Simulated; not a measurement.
## O_i (4-fold void) in TiO2 (I4_1/amd), charge −2

Wanted: the geometry of O_i (4-fold void) at charge −2 in TiO2 (I4_1/amd), and the states that it brings. We take a cell of 96 host atoms with 1 O put in.

Main program and level: unnamed code; plane-wave PAW DFT, r2SCAN; relaxation and single points of a defect supercell at fixed charge in a uniform background.

## (1) Starting point

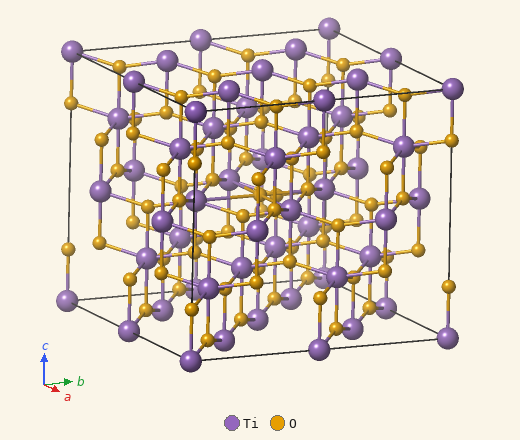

The starting structure, seen slightly off an axis (titanium purple, oxygen orange). Some periodic images of atoms are drawn too.

The cell holds 97 atoms: 32 Ti and 65 O. Cell: a = 10.684 Å, b = 10.684 Å, c = 9.593 Å, α = 90.0°, β = 90.0°, γ = 90.0°. It derives from TiO2 (space group I4_1/amd). Nearest the centre at fractional (0.625, 0.375, 0.250): O97 at 0.00 Å, O64 at 1.93 Å, O85 at 1.93 Å, O95 at 1.93 Å, O70 at 1.93 Å, Ti53 at 2.67 Å, Ti56 at 2.67 Å, Ti77 at 2.67 Å. The cell carries charge −2.

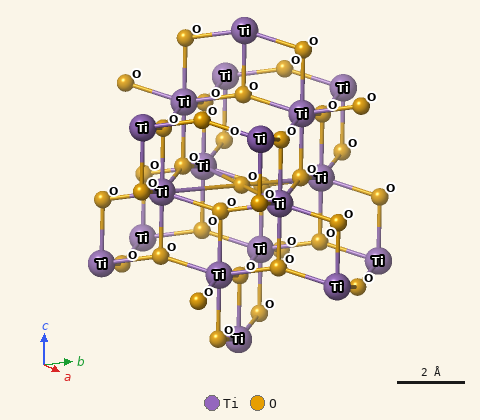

The atoms within 5 Å of the centre.

Known beforehand: the electronic dielectric constant, (6.86, 6.86, 6.30), and the static one, (65.68, 65.68, 30.22), computed on the host (DFPT, PBEsol, on the r2SCAN cell), and a cell off the functional's own equilibrium shifts the ionic part.

The cell's shortest repeat is 9.6 Å.

## (2) Relaxation, r2SCAN

Random displacements of about 0.05 Å break the site symmetry at the start, so that the relaxation can reach a distorted minimum if there is one. Forces are taken at one point at (¼, ¼, ¼). The cell holds 2 electrons more than the neutral one, with a uniform background that keeps it neutral on the whole.

Contents of qm2.relax/input.yaml:

```yaml
crystal:
  lattice:
    - [3.77722781, 3.77722781, 0.0]
    - [-3.77722781, 3.77722781, 0.0]
    - [0.0, 0.0, 9.59309384]
  atoms:
    - { symbol: Ti, position: [0.0, 0.0, 0.0] }
    - { symbol: Ti, position: [0.0, 0.5, 0.5] }
    - { symbol: Ti, position: [0.5, 0.0, 0.5] }
    - { symbol: Ti, position: [0.5, 0.5, 0.0] }
    - { symbol: Ti, position: [0.25, 0.25, 0.25] }
    - { symbol: Ti, position: [0.25, 0.75, 0.75] }
    - { symbol: Ti, position: [0.75, 0.25, 0.75] }
    - { symbol: Ti, position: [0.75, 0.75, 0.25] }
    - { symbol: O, position: [0.25, 0.25, 0.45716038] }
    - { symbol: O, position: [0.25, 0.75, 0.95716038] }
    - { symbol: O, position: [0.75, 0.25, 0.95716038] }
    - { symbol: O, position: [0.75, 0.75, 0.45716038] }
    - { symbol: O, position: [0.0, 0.0, 0.20716038] }
    - { symbol: O, position: [0.0, 0.5, 0.70716038] }
    - { symbol: O, position: [0.5, 0.0, 0.70716038] }
    - { symbol: O, position: [0.5, 0.5, 0.20716038] }
    - { symbol: O, position: [0.25, 0.25, 0.04283962] }
    - { symbol: O, position: [0.25, 0.75, 0.54283962] }
    - { symbol: O, position: [0.75, 0.25, 0.54283962] }
    - { symbol: O, position: [0.75, 0.75, 0.04283962] }
    - { symbol: O, position: [0.0, 0.0, 0.79283962] }
    - { symbol: O, position: [0.0, 0.5, 0.29283962] }
    - { symbol: O, position: [0.5, 0.0, 0.29283962] }
    - { symbol: O, position: [0.5, 0.5, 0.79283962] }
  supercell: [2, 2, 1]
  defects: [{ interstitial: { symbol: O, position: [0.625, 0.375, 0.25] } }]
total_charge: -2
basis:
  ecutwfc: 500
  xc_grid: 2
hamiltonian:
  xc: r2scan
  pseudopotentials: { kind: paw, paw: { folder: soft_1 } }
kpoints:
  mp_grid: { grid: [1, 1, 1], shift: [0.25, 0.25, 0.25] }
scf:
  occupations: { method: fixed }
  max_iter: 100
output:
  forces: true
  charged_corrections: { epsilon: [6.86, 6.86, 6.3], static_epsilon: [65.68, 65.68, 30.22] }
relax:
  f_tol: 0.02
  max_steps: 80
  random_displacement: { amplitude: 0.05, seed: 9375 }
checkpoint:
  write: "../qm2.relax.run"
  compress: false
  write_wavefunctions: true
  write_every: 100000
```

Started as:

```console
$ dft run input.yaml --threads 32 --pin off --max-ram 56524MiB --backend cuda --events-out ev --progress --plain --runs-dir out --max-vram 78GiB
```

Numbers of over 12 decimals in the logs are rounded to 6 here.

What it wrote:

```text
[... repeated set-up lines and file paths are left out, and long positions are rounded to six places ...]
Engine: dft, aarch64-unknown-linux-gnu
Pseudopotentials: kind: paw
Pseudopotential: Ti, paw, valence charge 12, recommended cutoff 500 eV (meta_gga), soft_1/Ti.paw
Pseudopotential: O, paw, valence charge 6, recommended cutoff 500 eV (meta_gga), soft_1/O.paw
Functional definition: r2SCAN
  parameter k0 = 0.174
  parameter k1 = 0.065
  parameter a1 = 4.9479
  exchange = r2scan_x(k0 = k0, k1 = k1, a1 = a1)
  correlation = r2scan_c
[...]
Crystal: 97 atoms, lattice volume = 1094.952 Å³
Basis set: ecut = 500 eV, 27819 PW (Γ), exchange–correlation on 160×160×144 points (8 copies of the dense FFT grid, shifted against one another)
Bands: 485, of which v1, the nominal top of the filled ones, is band 388 counted from 1 (387 counted from 0)
Symmetry: 1 space group operations
k-points: 1
Non-local potential: Ti, projectors of the file, l = 0: 3, l = 1: 2, l = 2: 3, l = 3: 1
Non-local potential: O, projectors of the file, l = 0: 2, l = 1: 2, l = 2: 1
PAW form: soft (Blöchl's): semilocal exchange-correlation on the pseudo side does not see the compensation charge
PAW frozen core: Ti, regenerated for the run's functional (the file was generated under x = pbe(κ = 0.804, μ = 0.219515), c = pbe(β = 0.066725))
PAW frozen core: O, regenerated for the run's functional (the file was generated under x = pbe(κ = 0.804, μ = 0.219515), c = pbe(β = 0.066725))
PAW one-centre angular grid: Ti, 590 points (default); XC on 160 Gauss nodes
PAW one-centre angular grid: O, 302 points (default); XC on 160 Gauss nodes
Initial density: superposition of atomic densities (chi_scale 0.1, normalization cell, long waves kept (reshape's long-wave potential 0.26 eV rms))
Initial wavefunctions: pseudopotential atomic-orbital guess
[...]
Functional: x = r2scan, c = r2scan; τ floored in thin density (d = 2e-4 eV/Å³)
SCF iter   1: F=—  HF=-117229.709317 eV  |F-HF|=—  |Δ(HF+E_count)|=         —  Δρ=1.02e-1  dr2=2.10e2  dr2_τ=1.39e1  ethr=3.10e-3  ⟨swp⟩=4.0  Hψ=1335  notcnv=0  defer=88
preconditioner: auto → Resta (q_TF=auto, 2.576 Å⁻¹)  ε∞=6.4  [insulator: Δε(μ)=0.074 eV  Ē_g=10.972 eV  n_scr=314 (ndim 8)  ℏωp=25.6 eV  f_vac=0.000  ε∞_Penn≈6.4]
SCF iter   2: F=—  HF=-117238.611520 eV  |F-HF|=—  |Δ(HF+E_count)|=    8.90e0  Δρ=9.11e-2  dr2=1.02e2  dr2_τ=1.20e1  ethr=3.10e-3  ⟨swp⟩=4.0  Hψ=1053  notcnv=0  defer=92
[...]
SCF iter  22: F=-117220.614299 eV  HF=-117220.614303 eV  |F-HF|=3.96e-6  |Δ(HF+E_count)|=   2.01e-7  Δρ=1.67e-5  dr2=5.30e-6  dr2_τ=1.07e-7  ethr=1.29e-9  ⟨swp⟩=3.0  Hψ=1279  notcnv=0
SCF 1 converged in 22 iterations: F = -117220.614299 eV  dr2 = 5.30e-6
  greatest PAW one-centre occupation: 1.000 electrons in one spin orbital (limit 2), on the Ti atom at site 26 (counted from 0), in its partial waves of l = 1
relax step   1: F+E_penalty+E_count = -117220.61429860 eV  Δ(F+E_penalty+E_count) = +0.000e0 eV  max|allowed force component| = 3.663e0 eV/Å  Δτ_max = 0.0000 Å  (22 SCF iters, dr2 threshold 1.00e-5 eV, accepted)
[... the SCF cycles and remarks between the steps are left out from here to the last step ...]
relax step   2: F+E_penalty+E_count = -117223.60179089 eV  Δ(F+E_penalty+E_count) = -2.987e0 eV  max|allowed force component| = 2.608e0 eV/Å  Δτ_max = 0.1988 Å  (12 SCF iters, dr2 threshold 1.00e-4 eV, accepted)
relax step   3: F+E_penalty+E_count = -117225.00012930 eV  Δ(F+E_penalty+E_count) = -1.398e0 eV  max|allowed force component| = 1.864e0 eV/Å  Δτ_max = 0.1952 Å  (9 SCF iters, dr2 threshold 1.00e-4 eV, accepted)
[...]
SCF 4 converged in 11 iterations: F = -117225.820897 eV  dr2 = 1.71e-5
relax step   4: F+E_penalty+E_count = -117225.82089723 eV  Δ(F+E_penalty+E_count) = -8.208e-1 eV  max|allowed force component| = 1.527e0 eV/Å  Δτ_max = 0.1922 Å  (11 SCF iters, dr2 threshold 1.00e-4 eV, accepted)
[...]
SCF 5 converged in 11 iterations: F = -117226.548546 eV  dr2 = 3.58e-5
[...]
SCF 6 converged in 8 iterations: F = -117227.617766 eV  dr2 = 2.15e-5
[...]
SCF 7 converged in 7 iterations: F = -117228.418028 eV  dr2 = 4.51e-5
[...]
SCF 8 converged in 7 iterations: F = -117228.954117 eV  dr2 = 4.21e-5
[...]
SCF 9 converged in 7 iterations: F = -117229.068430 eV  dr2 = 2.99e-5
[...]
SCF 10 converged in 9 iterations: F = -117229.034097 eV  dr2 = 1.79e-6
[...]
SCF 11 converged in 10 iterations: F = -117229.101545 eV  dr2 = 4.11e-8
[...]
SCF 12 converged in 7 iterations: F = -117229.105190 eV  dr2 = 3.15e-7
[...]
SCF 13 converged in 3 iterations: F = -117229.105190 eV  dr2 = 6.06e-8
[...]
SCF 14 converged in 2 iterations: F = -117229.105190 eV  dr2 = 1.92e-8
[...]
- { symbol: O, position: [0.120536, 0.626701, 0.041791] }
    - { symbol: O, position: [0.125497, 0.872237, 0.540200] }
    - { symbol: O, position: [0.373785, 0.625007, 0.542915] }
    - { symbol: O, position: [0.373780, 0.874046, 0.042393] }
    - { symbol: O, position: [-0.001800, 0.499039, 0.791441] }
    - { symbol: O, position: [-0.006548, 0.746173, 0.290538] }
    - { symbol: O, position: [0.253714, 0.504534, 0.291399] }
    - { symbol: O, position: [0.250335, 0.751326, 0.792672] }
    - { symbol: Ti, position: [0.498842, -0.000832, -0.002770] }
    - { symbol: Ti, position: [0.498074, 0.249288, 0.500004] }
    - { symbol: Ti, position: [0.749820, 0.002483, 0.498550] }
    - { symbol: Ti, position: [0.749424, 0.247757, -0.006308] }
    - { symbol: Ti, position: [0.623316, 0.124855, 0.247320] }
    - { symbol: Ti, position: [0.621296, 0.375662, 0.753209] }
    - { symbol: Ti, position: [0.875550, 0.126323, 0.744586] }
    - { symbol: Ti, position: [0.857102, 0.366132, 0.259936] }
    - { symbol: O, position: [0.618746, 0.122129, 0.458192] }
    - { symbol: O, position: [0.622425, 0.374471, 0.960111] }
    - { symbol: O, position: [0.876334, 0.124663, 0.949193] }
    - { symbol: O, position: [0.909683, 0.400747, 0.466101] }
    - { symbol: O, position: [0.502958, -0.003178, 0.204209] }
    - { symbol: O, position: [0.500480, 0.242622, 0.710905] }
    - { symbol: O, position: [0.749727, -0.000594, 0.704181] }
    - { symbol: O, position: [0.766542, 0.219249, 0.185702] }
    - { symbol: O, position: [0.616159, 0.127371, 0.036122] }
    - { symbol: O, position: [0.593490, 0.392099, 0.560996] }
    - { symbol: O, position: [0.870401, 0.132939, 0.539146] }
    - { symbol: O, position: [0.864737, 0.379004, 0.046124] }
    - { symbol: O, position: [0.495926, -0.003297, 0.789891] }
    - { symbol: O, position: [0.495746, 0.245132, 0.288919] }
    - { symbol: O, position: [0.747341, -0.000780, 0.295258] }
    - { symbol: O, position: [0.747761, 0.248350, 0.786951] }
    - { symbol: Ti, position: [0.500335, 0.502040, 0.002566] }
    - { symbol: Ti, position: [0.500741, 0.748061, 0.494842] }
    - { symbol: Ti, position: [0.739999, 0.483005, 0.486729] }
    - { symbol: Ti, position: [0.751687, 0.751896, -0.004902] }
    - { symbol: Ti, position: [0.633731, 0.627705, 0.247035] }
    - { symbol: Ti, position: [0.623379, 0.874236, 0.746107] }
    - { symbol: Ti, position: [0.870985, 0.619808, 0.742560] }
    - { symbol: Ti, position: [0.874463, 0.877286, 0.249039] }
    - { symbol: O, position: [0.620758, 0.619886, 0.452199] }
    - { symbol: O, position: [0.625774, 0.876898, 0.951986] }
    - { symbol: O, position: [0.872884, 0.624793, 0.955812] }
    - { symbol: O, position: [0.877965, 0.879913, 0.455684] }
    - { symbol: O, position: [0.506820, 0.496782, 0.208027] }
    - { symbol: O, position: [0.499766, 0.749209, 0.705176] }
    - { symbol: O, position: [0.752530, 0.490886, 0.701043] }
    - { symbol: O, position: [0.741101, 0.766341, 0.199615] }
    - { symbol: O, position: [0.625021, 0.627304, 0.039502] }
    - { symbol: O, position: [0.626300, 0.871902, 0.539435] }
    - { symbol: O, position: [0.866143, 0.631991, 0.541938] }
    - { symbol: O, position: [0.877335, 0.875585, 0.038194] }
    - { symbol: O, position: [0.498208, 0.502465, 0.797837] }
    - { symbol: O, position: [0.497169, 0.749966, 0.291836] }
    - { symbol: O, position: [0.774618, 0.536168, 0.281419] }
    - { symbol: O, position: [0.748093, 0.747802, 0.788941] }
    - { symbol: O, position: [0.718059, 0.344126, 0.373022] }
```

It took 15 s on 1 × NVIDIA GB200 with 32 threads of Arm Neoverse V2, shared host; peak memory 2 GiB.

Relaxation path:

```csv
step,energy less that of the first step (eV),largest force component (eV/Å)
1,0.0000,3.6628
2,-2.9875,2.6080
3,-4.3858,1.8644
4,-5.2066,1.5268
5,-5.9342,2.1844
6,-7.0035,2.8960
7,-7.8037,1.7096
8,-8.3398,0.5610
9,-8.4541,0.2062
10,-8.4198,0.3599
11,-8.4872,0.0726
12,-8.4909,0.0131
13,-8.4909,0.0130
```

Relaxation step 10 was tried and not accepted.

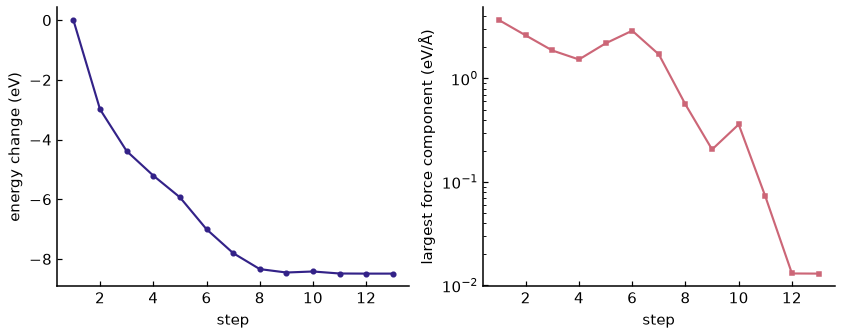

Energy and largest force along the relaxation.

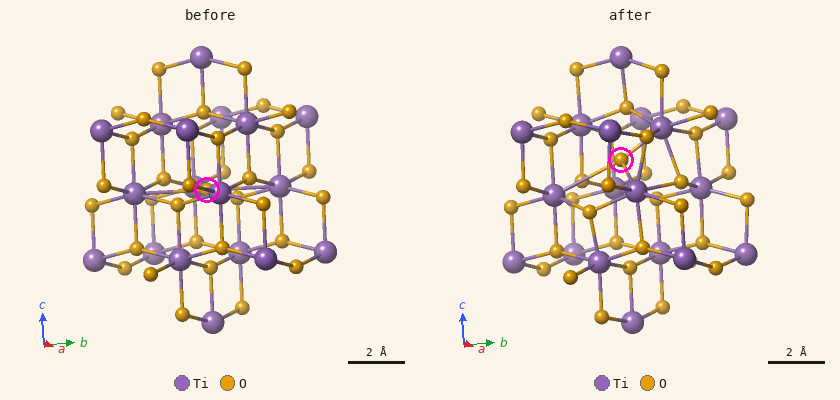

Before and after: the atoms that start within 5 Å of the centre. O97, which moves most, is ringed if it is among them.

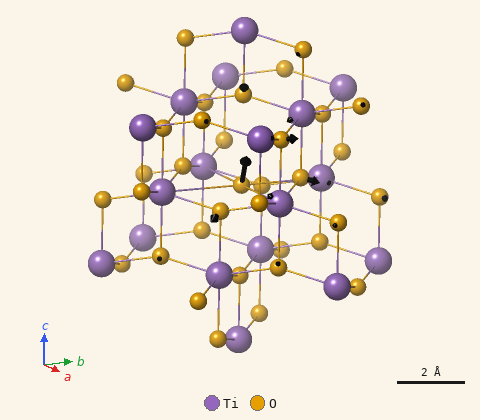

Displacements in the relaxation from the typed sites near the centre, scaled, the mean shift taken out; the longest in the cell stands for 1.58 Å.

The atoms that moved most (Å, from the sites as typed, ahead of the random displacement, the mean shift of all atoms taken out):

```csv
atom,dx,dy,dz,length
O97,0.937,0.472,1.181,1.580
O95,-0.087,0.462,-0.108,0.482
O60,0.068,0.459,0.087,0.472
O64,0.358,-0.105,-0.205,0.425
O66,-0.367,-0.106,0.176,0.420
Ti75,0.053,-0.201,-0.126,0.243
Ti56,-0.068,-0.200,0.097,0.232
O88,-0.190,0.059,-0.071,0.212
```

The largest force component ends at 0.0130 eV/Å, within the tolerance of 0.02 eV/Å. The energy fell by 8.49 eV, counted from the randomly displaced start.

Neighbours of O97 at the end:

```csv
atom,distance (Å)
Ti56,1.854
Ti75,1.856
O64,2.297
O66,2.299
O95,2.312
O60,2.314
O70,2.722
O57,2.724
```

## (3) Single point on the relaxed structure

Defect states can disperse in a cell of this size, so the energy is taken again at a 2×2×2 shifted mesh, on the relaxed structure. This run also reports how far each state near the gap is spread.

The sampling is now a 2×2×2 shifted mesh.

Contents of qm2.point/input.yaml:

```yaml
crystal:
  checkpoint: "../qm2.relax.run"
  host: checkpoint
total_charge: -2
basis:
  ecutwfc: 500
  xc_grid: 2
hamiltonian:
  xc: r2scan
  pseudopotentials: { kind: paw, paw: { folder: soft_1 } }
kpoints:
  mp_grid: { grid: [2, 2, 2], shift: [0.5, 0.5, 0.5] }
scf:
  occupations: { method: fermi_dirac, width: 0.01 }
  max_iter: 100
output:
  forces: true
  eigenvalues: true
  charged_corrections:
    epsilon: [6.86, 6.86, 6.3]
    static_epsilon: [65.68, 65.68, 30.22]
    defect_position: [0.625, 0.375, 0.25]
  eigenstates: { localisation: true }
  populations: true
  band_densities: [{ bands: [v1, v1] }, { bands: [c1, c1] }]
  write_density: true
  write_potential: true
  volumetric_format: npy
checkpoint:
  read: "../qm2.relax.run"
  write: "../qm2.point.run"
  compress: false
  write_wavefunctions: false
  write_every: 100000
```

What it wrote:

```text
crystal.checkpoint: the structure is that of <dir>, a `relax` run, at its step 13: its result, under r2scan at a charge of -2 e; 97 atoms read, 0 with a starting moment; crystal.structure_sha256 for t [...]
[...]
Crystal: 97 atoms, lattice volume = 1094.952 Å³
Basis set: ecut = 500 eV, 27819 PW (Γ), exchange–correlation on 160×160×144 points (8 copies of the dense FFT grid, shifted against one another)
Bands: 485, of which v1, the nominal top of the filled ones, is band 388 counted from 1 (387 counted from 0)
[...]
k-points: 4 of 8 (time reversal used)
[...]
SCF iter   4: F=—  HF=-117229.108821 eV  |F-HF|=—  |Δ(HF+E_count)|=   3.52e-7  Δρ=1.17e-5  dr2=1.33e-6  dr2_τ=1.09e-7  ethr=5.73e-10  ⟨swp⟩=2.0  Hψ=2703  notcnv=0
SCF iter   5: F=-117229.108821 eV  HF=-117229.108821 eV  |F-HF|=1.76e-8  |Δ(HF+E_count)|=   1.02e-7  Δρ=2.82e-6  dr2=8.65e-8  dr2_τ=6.53e-9  ethr=1.29e-11  ⟨swp⟩=6.2  Hψ=11552  notcnv=0
SCF 1 converged in 5 iterations: F = -117229.108821 eV  dr2 = 8.65e-8
[...]
SCF converged after 5 iterations
Free energy (F): -117229.108821 eV
[...]
Fermi energy:    8.720871 eV
[...]
--- Löwdin populations: 97 sites ---
[...]
spilling = 0.003326 (of n_electrons = 776.000000)
--- Band densities, each state counted as filled ---
[...]
```

Elapsed: 4.3 s, on 1 × NVIDIA GB200 with 32 threads; peak memory 2.9 GiB; 43 s of CPU time.

Under r2SCAN at a 2×2×2 shifted mesh the largest force component on this structure is 0.02 eV/Å.

From eigenstates.tsv, first k-point; energies on the run's zero. The participation number counts the atoms that a state is spread over, of 97; bands count from 0.

```csv
spin,band,energy (eV),occupation,participation,largest share on,share
both,382,6.701,2.00,44.2,O45,0.06
both,383,6.777,2.00,38.5,O97,0.08
both,384,6.827,2.00,40.8,O83,0.06
both,385,6.834,2.00,37.9,O97,0.08
both,386,7.170,2.00,9.3,O97,0.25
both,387,7.584,2.00,4.3,O97,0.42
both,388,9.852,0.00,27.2,Ti73,0.05
both,389,9.988,0.00,27.4,Ti53,0.07
both,390,10.173,0.00,34.2,Ti4,0.05
both,391,10.252,0.00,30.6,Ti5,0.07
both,392,10.270,0.00,38.0,Ti51,0.07
```

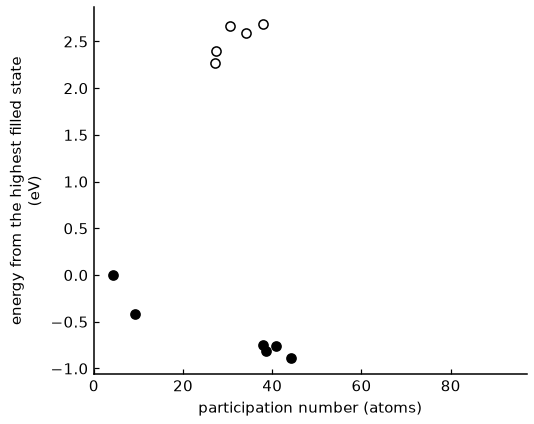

States next to the filling edge at the first k-point: energy against spread. Filled marks are occupied, open marks empty.

Under r2SCAN at the first k-point of a 2×2×2 shifted mesh, the highest filled state is spread over 4 of 97 atoms, and the lowest empty one, 2.27 eV above it, is spread over 27 of 97 atoms.

From the caveats of place-levels on the r2SCAN run of this state at a 2×2×2 shifted mesh, each cut to its opening words:

- charge −2: it parts from the run at its places by a charge that spreads by about 2.4 Å along one vector (1.7 Å or more is wide), by its potential at epsilon [6.86, 6.86, [...]
- charge −2: its displacements don't fall off away from the defect: farther atoms stand 0.043 Å off the host's places

## (4) Results

| Quantity | Value |
| --- | --- |
| charge | −2 |
| total moment | none, the run has no spin polarisation |
| energy gained in the first finished relaxation of this state as set up | 8.49 eV, from the start as set up |
| largest displacement from the places given at the start | 1.58 Å |
| neighbours of O97 | Ti 1.85, Ti 1.86, O 2.30, O 2.30, O 2.31, O 2.31 Å |
| highest filled state at the first k-point | spread over 4 of 97 atoms |
| lowest empty state at the first k-point | 2.27 eV above it, spread over 27 of 97 atoms |

What this shows: At charge −2 the cell relaxes by 8.49 eV from its start (a figure that depends in part on that start) in its first finished relaxation; after the last one (r2SCAN) atoms stand up to 1.58 Å from the places given at the start; at the first k-point the highest filled state is spread over 4 of 97 atoms and the lowest empty one lies 2.27 eV above it. place-levels (r2SCAN) holds charge −2 at 0 μB (lowest) and 2 μB (0.93 eV over the lowest), and puts (−1/−2) at 1.92 eV (no change of the lowest state) above the valence top, with a gap of 2.54 eV. The energy fell by 8.491 eV from the randomly displaced start; against the sites as typed, O97 ends farthest off, by 1.58 Å, once the mean shift is taken out. O97 ends 1.58 Å from where it was put, so the defect's name tells the start alone. Against a neutral run at the same places, place-levels reads the difference in charge as wide (2.38 Å where it is widest against the cell, wide from 1.66 Å); the carrier so read can be that of either run. Keep in mind: r2SCAN makes the gap too small and tends to spread out bound carriers.

[Logs are printed without paths, hosts, clocks, repeated set-up lines and the standing remarks that a program may print on its own settings, such as how far it seeks lower states.]

[Hosts, paths, dates, database ids (printed as entryN), source tags and the programs' standing remarks are cut or masked in the printed files.]

[A defect's name tells the site on which it was built; relaxed atoms can leave that site.]

[For some hosts the program warned that the k-mesh of the response run may be too coarse for force constants and the static dielectric constant; such warnings are not shown here.]
